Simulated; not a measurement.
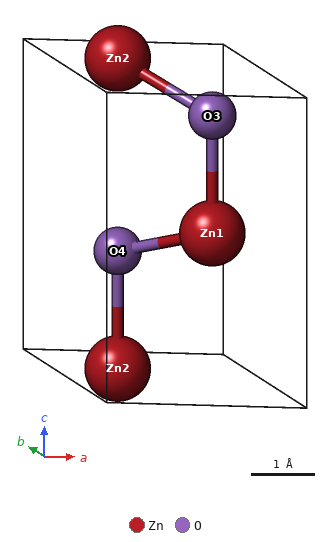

*The structure (ball-and-stick view of the cell of the calculation, seen at an oblique angle; atoms are numbered from 1 in the order of the input). An atom can appear more than once, as a periodic image.*

Near neighbours in the periodic cell (some may lie outside the picture): Zn has 4 O at 1.97 to 1.98 Å; O has 4 Zn at 1.97 to 1.98 Å.

# ZnO: single-point calculation

ZnO (4 atoms in the cell), computed with DFT PBEsol, scalar-relativistic, plane waves, PAW, no spin polarisation.

The structure derives from a Materials Project entry. Figures and captions count atoms from 1; the log counts them from 0 in places.

### Output
```
Engine: dft, aarch64-unknown-linux-gnu
Pseudopotentials: kind: paw
Pseudopotential: Zn, paw, valence charge 12, recommended cutoff 420 eV (normal), Zn.paw
Pseudopotential: O, paw, valence charge 6, recommended cutoff 420 eV (normal), O.paw
Functional definition: PBEsol
  exchange = pbesol_x
  correlation = pbesol_c
Crystal: 4 atoms, lattice volume = 47.397 Å³
Basis set: ecut = 420 eV, 941 PW (Γ), exchange–correlation on 48×48×72 points (8 copies of the dense FFT grid, shifted against one another)
Bands: 22, of which v1, the nominal top of the filled ones, is band 18 counted from 1 (17 counted from 0)
Symmetry: 12 space group operations
Space group: P63mc (ITA 186), of the structure as read, at distance tolerance 3.6e-5 Å
k-points: 21 of 144 (time reversal used)
Non-local potential: Zn, projectors of the file, l = 0: 2, l = 1: 2, l = 2: 3, l = 3: 1
Non-local potential: O, projectors of the file, l = 0: 2, l = 1: 2, l = 2: 1
PAW form: soft (Blöchl's): semilocal exchange-correlation on the pseudo side does not see the compensation charge
PAW frozen core: Zn, regenerated for the run's functional, and the local potential with it (the file was generated under x = pbe(κ = 0.804, μ = 0.2195149727645171), c = pbe(β = 0.06672455060314922))
PAW frozen core: O, regenerated for the run's functional, and the local potential with it (the file was generated under x = pbe(κ = 0.804, μ = 0.2195149727645171), c = pbe(β = 0.06672455060314922))
PAW one-centre angular grid: Zn, 590 points (default); XC on 64 Gauss nodes
PAW one-centre angular grid: O, 110 points (default); XC on 64 Gauss nodes
Initial density: superposition of atomic densities (neutral atoms: chi_scale 0, normalization atom), corrected by the library's trained network
Initial wavefunctions: pseudopotential atomic-orbital guess
Functional: x = pbesol(κ = 0.804, μ = 0.12345679012345678), c = pbesol(β = 0.046)
SCF iter   1: F=—  HF=-7684.278978 eV  |F-HF|=—  |Δ(HF+E_count)|=         —  Δρ=1.56e-2  dr2=9.30e-2  ethr=1.77e-3  ⟨swp⟩=5.4  Hψ=1979  notcnv=0
preconditioner: auto → Resta (q_TF=auto, 2.606 Å⁻¹)  ε∞=7.6  [insulator: Δε(μ)=0.556 eV  Ē_g=12.571 eV  σ=0.100 eV  W_gap=1.00  n_scr=22 (ndim 8)  ℏωp=32.4 eV  f_vac=0.034  D(μ)=0.00/eV (n_scr^D=0)  ε∞_Penn≈7.6]
SCF iter   2: F=—  HF=-7684.254794 eV  |F-HF|=—  |Δ(HF+E_count)|=   2.42e-2  Δρ=2.04e-3  dr2=9.70e-4  ethr=2.58e-4  ⟨swp⟩=3.0  Hψ=1068  notcnv=0
SCF iter   3: F=—  HF=-7684.254801 eV  |F-HF|=—  |Δ(HF+E_count)|=   6.87e-6  Δρ=1.13e-3  dr2=4.60e-4  ethr=2.69e-6  ⟨swp⟩=1.1  Hψ=496  notcnv=0
SCF iter   4: F=—  HF=-7684.254804 eV  |F-HF|=—  |Δ(HF+E_count)|=   2.88e-6  Δρ=2.42e-4  dr2=1.91e-5  ethr=1.28e-6  ⟨swp⟩=2.0  Hψ=795  notcnv=0
SCF iter   5: F=—  HF=-7684.254819 eV  |F-HF|=—  |Δ(HF+E_count)|=   1.44e-5  Δρ=1.65e-4  dr2=9.16e-6  ethr=5.30e-8  ⟨swp⟩=2.0  Hψ=812  notcnv=0
SCF iter   6: F=—  HF=-7684.254813 eV  |F-HF|=—  |Δ(HF+E_count)|=   5.36e-6  Δρ=2.06e-5  dr2=1.51e-7  ethr=2.54e-8  ⟨swp⟩=2.0  Hψ=798  notcnv=0
SCF iter   7: F=-7684.254814 eV  HF=-7684.254813 eV  |F-HF|=3.75e-8  |Δ(HF+E_count)|=   2.34e-7  Δρ=8.57e-6  dr2=3.38e-8  ethr=2.78e-10  ⟨swp⟩=5.0  Hψ=1952  notcnv=0
SCF 1 converged in 7 iterations: F = -7684.254814 eV  dr2 = 3.38e-8
  greatest PAW one-centre occupation: 0.987 electrons in one spin orbital (limit 2), on the Zn atom at site 0 (counted from 0), in its partial waves of l = 2
SCF converged after 7 iterations
Free energy (F): -7684.254814 eV
Harris-Foulkes:  -7684.254813 eV  (|F-HF|=3.75e-8)
Internal energy: -7684.254814 eV  (E = F + TS)
E sigma→0 (E₀):  -7684.254814 eV
Fermi energy:    7.487223 eV
--- Per-component energies (eV) ---
  E_band       = 61.351317
  E_kinetic    = 610.458722
  E_local      = -3995.351026  (includes V_loc(G=0)·N_el)
  E_nonlocal   = 1338.112060
  E_hartree    = 1637.362684
  E_xc         = -414.916546
  E_vxc        = -289.405009  (∫ρ·V_xc dr)
  E_paw        = -3894.624294  (= ΣΔE_a)
  E_vpaw       = -877.201540  (= ΣTr[D̂ρ^β])
  E_aug_tail   = 0.004192  (compensation charges beyond the density's cutoff)
  E_ewald      = -2966.965891
  E_core_change = 1.665286  (= ΣΔE_core)
  E_smearing   = -0.000000  (= −TS)
  E_closure    = 0.000000  (closes the sum)
  Σ components = -7684.254814   (vs F -7684.254814, Δ=0.00e0)
--- Forces (eV/Å), atoms counted from 1 ---
  atom   1  Zn    -0.00000000     0.00000000    -0.00044094
  atom   2  Zn     0.00000000    -0.00000000    -0.00044094
  atom   3  O      0.00000000    -0.00000000     0.00044243
  atom   4  O     -0.00000000     0.00000000     0.00044243
  max |Σ_I F_I| component: 2.99e-6 eV/Å
--- Stress (GPa, compression-positive) ---
       -0.896874      -0.000000       0.000000
       -0.000000      -0.896874       0.000000
       -0.000000       0.000000      -0.826805
  P = ⅓ Tr σ = -0.8735 GPa (-8.735 kbar)
--- Band table (eV; the first three rows and the last of 21) ---
  k-point 0: bands = ["-10.9260", "-10.1767", "1.3866", "1.3866", "1.3967", "1.4313", "1.5802", "1.5802", "2.5873", "2.5873", "2.8016", "2.8016", "3.0778", "6.3302", "6.3302", "7.0418", "7.1347", "7.1347", "7.8301", "12.2846", "15.2242", "19.9601"]
  k-point 1: bands = ["-10.8218", "-10.2923", "1.2165", "1.3196", "1.4026", "1.4026", "1.5383", "1.5383", "2.6294", "2.6294", "2.7822", "2.7822", "3.6930", "6.0700", "6.4500", "6.4500", "7.0192", "7.0192", "8.9863", "11.7663", "15.6993", "19.2945"]
  k-point 2: bands = ["-10.5627", "-10.5627", "1.1547", "1.1547", "1.4577", "1.4577", "1.4577", "1.4577", "2.7167", "2.7167", "2.7167", "2.7167", "4.8604", "4.8604", "6.7364", "6.7364", "6.7364", "6.7364", "10.5115", "10.5115", "17.0855", "17.0855"]
  k-point 20: bands = ["-10.0310", "-10.0310", "1.3444", "1.3444", "1.5813", "1.5813", "2.1553", "2.1553", "2.5911", "2.5911", "3.1271", "3.1271", "3.3932", "3.3932", "4.4031", "4.4031", "5.8643", "5.8643", "15.0035", "15.0035", "15.0424", "15.0425"]
```

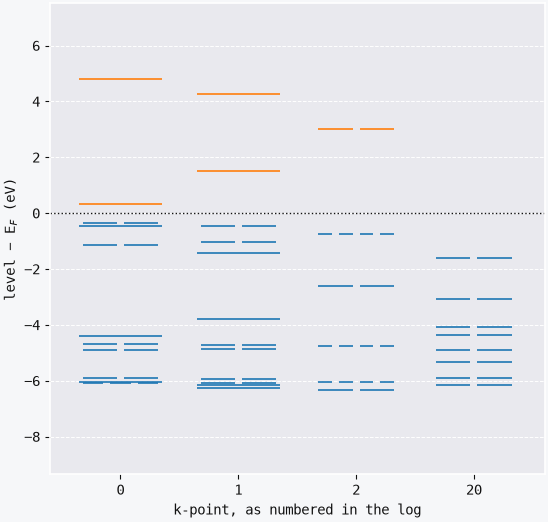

*Kohn–Sham levels near the Fermi level (dotted) at the few k-points that the log prints; levels within 0.02 eV of each other stand side by side.*

Among these points the highest filled and lowest empty levels are 0.70 eV apart, which is the gap on the mesh.

This output came from the following input.

### Input file
```yaml
crystal:
  lattice:
    - [3.2373510235, 0.0, 0.0]
    - [-1.6186755117, 2.8036282273, 0.0]
    - [0.0, 0.0, 5.2220613]
  atoms:
    - { symbol: Zn, position: [0.66666667, 0.33333333, 0.5005917] }
    - { symbol: Zn, position: [0.33333333, 0.66666667, 0.0005917] }
    - { symbol: O, position: [0.66666667, 0.33333333, 0.8797183] }
    - { symbol: O, position: [0.33333333, 0.66666667, 0.3797183] }
basis:
  ecutwfc: 420
kpoints:
  mp_grid: { grid: [6, 6, 4] }
hamiltonian:
  xc: pbesol
scf:
  occupations: { method: gaussian, width: 0.1 }
output:
  forces: true
  stress: true
  eigenvalues: true
```

Command:
```bash
dft run input.yaml --threads 8 --pin off --max-ram 16384MiB --backend cpu --events-out ev --progress --plain --runs-dir out
```

### Summary

```json
{"quantity": "outcome", "value": "converged"}
{"quantity": "space group (tolerance 0.01 Å)", "value": "P6₃mc (186)"}
{"quantity": "electrons treated", "value": "36"}
{"quantity": "free energy", "value": "−7684.2548 eV"}
{"quantity": "Fermi energy", "value": "7.487 eV"}
{"quantity": "gap on the k-point mesh", "value": "0.70 eV"}
{"quantity": "pressure", "value": "−0.87 GPa"}
{"quantity": "largest force (length of the vector)", "value": "under 0.001 eV/Å"}
{"quantity": "hardware", "value": "8 threads of Arm Neoverse V1, 24 GiB of memory available, shared host"}
{"quantity": "wall time", "value": "0.57 s (CPU time 2.8 s)"}
{"quantity": "peak memory", "value": "0.37 GiB"}
```
